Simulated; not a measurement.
# Atoms in Li₈SiO₆

Li₈SiO₆ (space group P6₃cm, No. 185), with a = 5.388 Å and c = 10.567 Å. This is the relaxed structure, by r²SCAN.

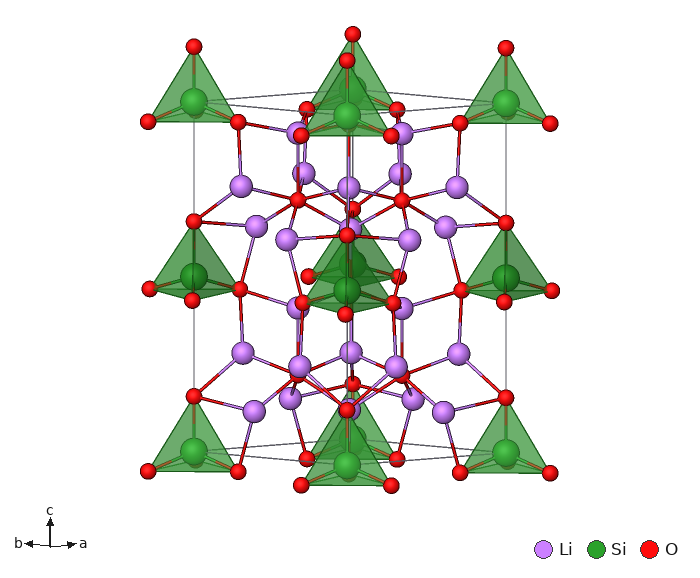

The Si atoms sit inside the shaded polyhedra. Thin lines mark the conventional cell. Atoms beyond the cell are drawn where they complete the neighbours of those inside.

Of the 16 Li atoms in the cell, 10 have four O neighbours, 1.94–2.05 Å away, at the corners of a distorted tetrahedron. The other 6 have four O neighbours, three at 1.91–1.95 Å and one at 2.14 Å. Each Si has four O neighbours, 1.63–1.67 Å away, at the corners of a tetrahedron. No two SiO₄ tetrahedra have an atom in common. The bonds link all atoms into one three-dimensional net.

The conventional cell holds 2 formula units in 265.7 Å³, which makes a density of 2.25 g/cm³. The structure is taken as given: this run doesn't tell whether it is the form that the compound takes at room conditions.

The run (cell relaxation, r2SCAN, Li8SiO6, 30 atoms, k-mesh 6×6×3, cutoff 500 eV) took 58 s on 4 threads of Arm Neoverse V1, shared host.
